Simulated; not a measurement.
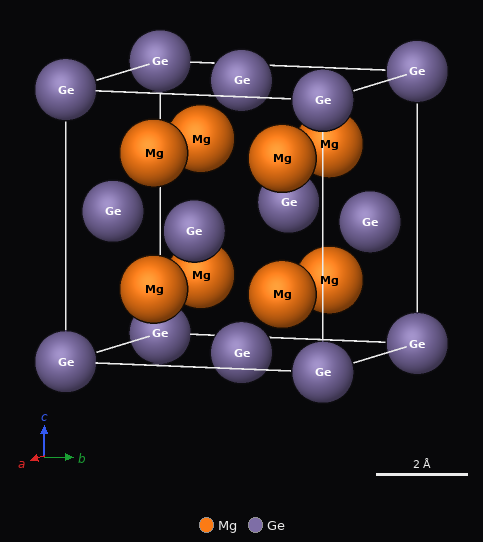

Figure 1. The input geometry (spheres-only view of the cell 4 times as large as that of the calculation, set on its symmetry axes, seen slightly off an axis).

## Mg2Ge: phonon calculation

Mg2Ge (Fm-3m, 3 atoms in the cell), computed with DFT, r2SCAN, PAW with the program's default frozen-core files, scalar-relativistic; harmonic phonons by finite displacements, no spin polarisation.

The structure derives from an entry of the Crystallography Open Database. It belongs to a series of runs on one base structure; here: zone-centre phonons by PAW under 10 GPa.

### Input file
```yaml
crystal:
  lattice:
    - [3.04193790669, 3.04193790669, 0.0]
    - [-3.04193790669, 3.04193790669, 0.0]
    - [0.0, 3.04193790669, 3.04193790669]
  atoms:
    - { symbol: Mg, position: [0.25, 0.75, 0.5] }
    - { symbol: Mg, position: [0.75, 0.25, 0.5] }
    - { symbol: Ge, position: [0.0, 0.0, 0.0] }
kpoints:
  mp_grid: { grid: [6, 6, 6] }
scf:
  occupations: { method: fixed }
hamiltonian:
  xc: r2scan
  pseudopotentials: { kind: paw }
phonons:
  supercell: [1, 1, 1]
```

Machine: 1 thread of Intel Xeon (Granite Rapids), 64 GiB of memory available, shared host.

Command:
```bash
dft run input.yaml --threads 1 --pin off --max-ram 3072MiB --backend cpu --events-out ev --progress --plain --runs-dir out
```

### The program's output
```
Engine: dft, x86_64-unknown-linux-gnu
Pseudopotentials: kind: paw
Pseudopotential: Mg, paw, valence charge 10, recommended cutoff 500 eV (meta_gga), Mg.paw
Pseudopotential: Ge, paw, valence charge 14, recommended cutoff 500 eV (meta_gga), Ge.paw
Functional definition: r2SCAN
  parameter k0 = 0.174
  parameter k1 = 0.065
  parameter a1 = 4.9479
  exchange = r2scan_x(k0 = k0, k1 = k1, a1 = a1)
  correlation = r2scan_c
Crystal: 3 atoms, lattice volume = 56.296 Å³
Basis set: ecut = 500 eV, 1459 PW (Γ), exchange–correlation on 160×160×160 points (125 copies of the dense FFT grid, shifted against one another)
Bands: 21, of which v1, the nominal top of the filled ones, is band 17 counted from 1 (16 counted from 0)
Symmetry: 48 space group operations
k-points: 16 of 216
Non-local potential: Mg, projectors of the file, l = 0: 3, l = 1: 2, l = 2: 1
Non-local potential: Ge, projectors of the file, l = 0: 2, l = 1: 2, l = 2: 3, l = 3: 1
PAW form: soft (Blöchl's): semilocal exchange-correlation on the pseudo side does not see the compensation charge
PAW frozen core: Mg, regenerated for the run's functional (the file was generated under x = pbe(κ = 0.804, μ = 0.2195149727645171), c = pbe(β = 0.06672455060314922))
PAW frozen core: Ge, regenerated for the run's functional (the file was generated under x = pbe(κ = 0.804, μ = 0.2195149727645171), c = pbe(β = 0.06672455060314922))
PAW one-centre angular grid: Mg, 302 points (default); XC on 224 Gauss nodes
PAW one-centre angular grid: Ge, 590 points (default); XC on 160 Gauss nodes
Initial density: superposition of atomic densities (neutral atoms: chi_scale 0, normalization atom), corrected by the library's trained network
Initial wavefunctions: pseudopotential atomic-orbital guess
Functional: x = r2scan, c = r2scan; τ floored in thin density (d = 2e-4 eV/Å³)
SCF iter   1: F=—  HF=-8156.490181 eV  |F-HF|=—  |Δ(HF+E_count)|=         —  Δρ=6.92e-3  dr2=1.07e-2  dr2_τ=7.40e-3  ethr=1.77e-3  ⟨swp⟩=4.9  Hψ=1442  notcnv=0  defer=26
preconditioner: auto → none  [insulator: Δε(μ)=0.241 eV  Ē_g=8.688 eV  n_scr=14 (ndim 8)  ℏωp=14.0 eV  f_vac=0.023  ε∞_Penn≈3.6]
SCF iter   2: F=—  HF=-8156.528353 eV  |F-HF|=—  |Δ(HF+E_count)|=   3.82e-2  Δρ=2.15e-3  dr2=1.23e-3  dr2_τ=6.22e-5  ethr=3.15e-5  ⟨swp⟩=2.9  Hψ=801  notcnv=0  defer=28
SCF iter   3: F=—  HF=-8156.528757 eV  |F-HF|=—  |Δ(HF+E_count)|=   4.04e-4  Δρ=6.41e-4  dr2=1.67e-4  dr2_τ=5.70e-6  ethr=3.62e-6  ⟨swp⟩=2.0  Hψ=645  notcnv=0  defer=27
SCF iter   4: F=—  HF=-8156.528821 eV  |F-HF|=—  |Δ(HF+E_count)|=   6.33e-5  Δρ=1.72e-4  dr2=1.36e-5  dr2_τ=2.63e-7  ethr=4.91e-7  ⟨swp⟩=2.0  Hψ=517  notcnv=0  defer=27
SCF iter   5: F=—  HF=-8156.528824 eV  |F-HF|=—  |Δ(HF+E_count)|=   3.00e-6  Δρ=4.73e-5  dr2=7.70e-7  dr2_τ=1.07e-8  ethr=4.00e-8  ⟨swp⟩=2.0  Hψ=480  notcnv=0  defer=4
SCF iter   6: F=—  HF=-8156.528826 eV  |F-HF|=—  |Δ(HF+E_count)|=   2.06e-6  Δρ=6.90e-6  dr2=1.01e-8  dr2_τ=5.40e-10  ethr=2.26e-9  ⟨swp⟩=2.0  Hψ=608  notcnv=0  defer=2
SCF iter   7: F=—  HF=-8156.528826 eV  |F-HF|=—  |Δ(HF+E_count)|=   2.50e-8  Δρ=9.95e-7  dr2=1.93e-10  dr2_τ=3.09e-11  ethr=2.98e-11  ⟨swp⟩=2.0  Hψ=608  notcnv=0  defer=2
SCF iter   8: F=-8156.528826 eV  HF=-8156.528826 eV  |F-HF|=2.73e-12  |Δ(HF+E_count)|=  1.54e-10  Δρ=1.12e-7  dr2=3.39e-12  dr2_τ=1.90e-13  ethr=1.00e-12  ⟨swp⟩=6.2  Hψ=1512  notcnv=0
SCF 1 converged in 8 iterations: F = -8156.528826 eV  dr2 = 3.39e-12
  greatest PAW one-centre occupation: 1.000 electrons in one spin orbital (limit 2), on the Mg atom at site 1 (counted from 0), in its partial waves of l = 0
Initial density: handed on by an earlier stage of this run
Initial wavefunctions: those handed on with the density
iter 1 solved again at ethr=1.00e-12 eV; its pass at ethr=3.10e-3 eV (dr2=3.23e-12 eV) is discarded
SCF iter   1: F=—  HF=-8156.528826 eV  |F-HF|=—  |Δ(HF+E_count)|=         —  Δρ=1.12e-7  dr2=3.40e-12  dr2_τ=1.91e-13  ethr=1.00e-12  ⟨swp⟩=1.0  Hψ=1298  notcnv=0
preconditioner: auto → none  [insulator: Δε(μ)=0.310 eV  Ē_g=8.678 eV  n_scr=14 (ndim 8)  ℏωp=14.0 eV  f_vac=0.022  ε∞_Penn≈3.6]
SCF iter   2: F=-8156.528826 eV  HF=-8156.528826 eV  |F-HF|=7.28e-12  |Δ(HF+E_count)|=  1.82e-12  Δρ=5.47e-8  dr2=6.43e-13  dr2_τ=5.24e-14  ethr=1.00e-12  ⟨swp⟩=3.3  Hψ=938  notcnv=0
SCF 2 converged in 2 iterations: F = -8156.528826 eV  dr2 = 6.43e-13
Symmetry: 8 space group operations
k-points: 30 of 216 (time reversal used)
iter 1 solved again at ethr=1.16e-8 eV; its pass at ethr=3.10e-3 eV (dr2=3.96e-6 eV) is discarded
SCF iter   1: F=—  HF=-8156.528802 eV  |F-HF|=—  |Δ(HF+E_count)|=         —  Δρ=7.58e-5  dr2=6.45e-6  dr2_τ=1.68e-7  ethr=1.16e-8  ⟨swp⟩=3.0  Hψ=2876  notcnv=0  defer=32
SCF iter   2: F=—  HF=-8156.528799 eV  |F-HF|=—  |Δ(HF+E_count)|=   2.62e-6  Δρ=2.19e-5  dr2=2.15e-7  dr2_τ=1.94e-8  ethr=1.16e-8  ⟨swp⟩=2.0  Hψ=884  notcnv=0  defer=3
SCF iter   3: F=—  HF=-8156.528800 eV  |F-HF|=—  |Δ(HF+E_count)|=   1.07e-6  Δρ=9.64e-6  dr2=2.98e-8  dr2_τ=1.13e-9  ethr=6.31e-10  ⟨swp⟩=2.0  Hψ=775  notcnv=0
SCF iter   4: F=—  HF=-8156.528800 eV  |F-HF|=—  |Δ(HF+E_count)|=   5.91e-8  Δρ=6.70e-7  dr2=1.43e-10  dr2_τ=4.05e-12  ethr=8.77e-11  ⟨swp⟩=2.7  Hψ=1125  notcnv=0
SCF iter   5: F=—  HF=-8156.528800 eV  |F-HF|=—  |Δ(HF+E_count)|=  1.39e-10  Δρ=1.75e-7  dr2=1.63e-11  dr2_τ=1.40e-13  ethr=1.00e-12  ⟨swp⟩=6.1  Hψ=2996  notcnv=0
SCF iter   6: F=-8156.528800 eV  HF=-8156.528800 eV  |F-HF|=7.28e-12  |Δ(HF+E_count)|=  1.00e-11  Δρ=6.63e-8  dr2=2.08e-12  dr2_τ=2.73e-14  ethr=1.00e-12  ⟨swp⟩=5.7  Hψ=2593  notcnv=0
SCF 3 converged in 6 iterations: F = -8156.528800 eV  dr2 = 2.08e-12
Symmetry: 4 space group operations
k-points: 46 of 216 (time reversal used)
iter 1 solved again at ethr=8.43e-9 eV; its pass at ethr=3.10e-3 eV (dr2=2.86e-6 eV) is discarded
SCF iter   1: F=—  HF=-8156.528806 eV  |F-HF|=—  |Δ(HF+E_count)|=         —  Δρ=5.31e-5  dr2=2.95e-6  dr2_τ=1.47e-7  ethr=8.43e-9  ⟨swp⟩=3.0  Hψ=4706  notcnv=0  defer=53
preconditioner: auto → none  [insulator: Δε(μ)=0.307 eV  Ē_g=8.678 eV  n_scr=14 (ndim 8)  ℏωp=14.0 eV  f_vac=0.022  ε∞_Penn≈3.6]
SCF iter   2: F=—  HF=-8156.528806 eV  |F-HF|=—  |Δ(HF+E_count)|=   2.50e-7  Δρ=1.68e-5  dr2=1.38e-7  dr2_τ=9.73e-9  ethr=8.43e-9  ⟨swp⟩=2.0  Hψ=1145  notcnv=0  defer=53
SCF iter   3: F=—  HF=-8156.528806 eV  |F-HF|=—  |Δ(HF+E_count)|=   1.06e-7  Δρ=6.17e-6  dr2=1.12e-8  dr2_τ=5.87e-10  ethr=4.05e-10  ⟨swp⟩=2.3  Hψ=1270  notcnv=0  defer=53
SCF iter   4: F=—  HF=-8156.528806 eV  |F-HF|=—  |Δ(HF+E_count)|=   2.40e-8  Δρ=7.44e-7  dr2=1.81e-10  dr2_τ=8.86e-12  ethr=3.30e-11  ⟨swp⟩=2.9  Hψ=1721  notcnv=0  defer=53
SCF iter   5: F=-8156.528806 eV  HF=-8156.528806 eV  |F-HF|=2.73e-12  |Δ(HF+E_count)|=  4.22e-10  Δρ=1.08e-7  dr2=2.86e-12  dr2_τ=7.88e-14  ethr=1.00e-12  ⟨swp⟩=4.9  Hψ=4763  notcnv=0
SCF 4 converged in 5 iterations: F = -8156.528806 eV  dr2 = 2.86e-12
  greatest PAW one-centre occupation: 1.000 electrons in one spin orbital (limit 2), on the Mg atom at site 0 (counted from 0), in its partial waves of l = 0
SCF converged after 2 iterations
Free energy (F): -8156.528826 eV
Harris-Foulkes:  -8156.528826 eV  (|F-HF|=7.28e-12)
Internal energy: -8156.528826 eV  (E = F + TS)
E sigma→0 (E₀):  -8156.528826 eV
Fermi energy:    8.214020 eV
--- Per-component energies (eV) ---
  E_band       = -836.035842
  E_kinetic    = 267.109868
  E_local      = -5525.779266  (includes V_loc(G=0)·N_el)
  E_nonlocal   = 611.739949
  E_hartree    = 2181.729420
  E_xc         = -126.354698
  E_vxc        = -150.559430  (∫ρ·V_xc dr)
  E_paw        = -2625.817406  (= ΣΔE_a)
  E_vpaw       = -410.989977  (= ΣTr[D̂ρ^β])
  E_aug_tail   = 0.000017  (compensation charges beyond the density's cutoff)
  E_vtau       = 8.984164  (kinetic-family band-sum trace: ∫τ·v_τ [+ j·A + Jᵃ·Aᵃ] dr)
  E_ewald      = -2938.018527
  E_core_change = -1.138182  (= ΣΔE_core)
  E_smearing   = -0.000000  (= −TS)
  E_closure    = -0.000000  (closes the sum)
  Σ components = -8156.528826   (vs F -8156.528826, Δ=0.00e0)
--- Forces (eV/Å), atoms counted from 1 ---
  atom   1  Mg    -0.00000000     0.00000000     0.00000000
  atom   2  Mg    -0.00000000    -0.00000000    -0.00000000
  atom   3  Ge     0.00000000     0.00000000     0.00000000
  max |Σ_I F_I| component: 3.70e-17 eV/Å
--- Band table (eV; the first three rows and the last of 16) ---
  k-point 0: bands = ["-70.4858", "-70.4798", "-35.5995", "-35.5995", "-35.5995", "-35.5746", "-35.5746", "-35.5746", "-15.8176", "-15.8176", "-15.8176", "-15.7905", "-15.7905", "-2.5983", "8.2140", "8.2140", "8.2140", "10.7398", "11.7425", "11.7425", "11.7425"]
  k-point 1: bands = ["-70.4853", "-70.4803", "-35.6004", "-35.6004", "-35.5920", "-35.5826", "-35.5739", "-35.5739", "-15.8184", "-15.8165", "-15.8165", "-15.7908", "-15.7898", "-2.2246", "6.5441", "7.3439", "7.3439", "10.9766", "11.5900", "13.2010", "13.2010"]
  k-point 2: bands = ["-70.4843", "-70.4813", "-35.6020", "-35.6020", "-35.5988", "-35.5768", "-35.5726", "-35.5726", "-15.8199", "-15.8143", "-15.8143", "-15.7917", "-15.7886", "-1.2320", "4.4135", "6.3176", "6.3176", "9.3670", "9.9420", "15.7201", "15.7201"]
  k-point 15: bands = ["-70.4828", "-70.4828", "-35.6028", "-35.6022", "-35.5875", "-35.5874", "-35.5730", "-35.5726", "-15.8171", "-15.8166", "-15.8139", "-15.7908", "-15.7892", "-0.5887", "3.5751", "4.7904", "5.9740", "11.0909", "11.9221", "13.9067", "14.4153"]
--- Phonons: 2 displaced members + reference (amplitude 0.0025 Å, Σ member SCF iterations 11) ---
  symmetry images taken by strict's conditions (phonons.symmetry_images: auto; settled by no image being taken that strict refuses)
  ASR residual: 9.875e-4 → 0.000e0 eV/Å²; symmetrization residual: 4.343e-4 eV/Å²
  largest component of a force at the reference: 3.6e-17 eV/Å
  ASR residual per site (eV/Å²): 9.87e-4 9.87e-4 8.92e-5
  Γ frequencies (cm⁻¹): 0.00 0.00 0.00 275.55 275.55 275.55 311.74 311.74 311.74
  density of states and harmonic sums: on the 18×18×20 q-mesh, interpolated from the force constants of a 1×1×1 supercell (no non-analytic term)
  largest difference from the sums on the solved wave vectors: F 4.43e-1 eV, S 7.02e-4 and C_V 2.58e-4 eV/K
  zero-point energy: 0.129305 eV/cell   skipped modes (ω ≤ 0): 3   left out of the sums: 5.14e-5 of the cell's modes: C_V's classical limit lies that fraction below 3 k_B per atom; for a crystal, a wire or a layer, F and S can be off by more, and a phonons.interpolated_qmesh denser along its periods is the remedy for the sampling
```

### Summary

- outcome: converged
- space group (tolerance 0.01 Å): Fm-3m (225)
- electrons treated: 34
- free energy: −8156.5288 eV
- Fermi energy: 8.214 eV
- gap on the k-point mesh: 0.31 eV
- largest force (length of the vector): under 0.001 eV/Å
- wall time: 17 s
- peak memory: 0.69 GiB
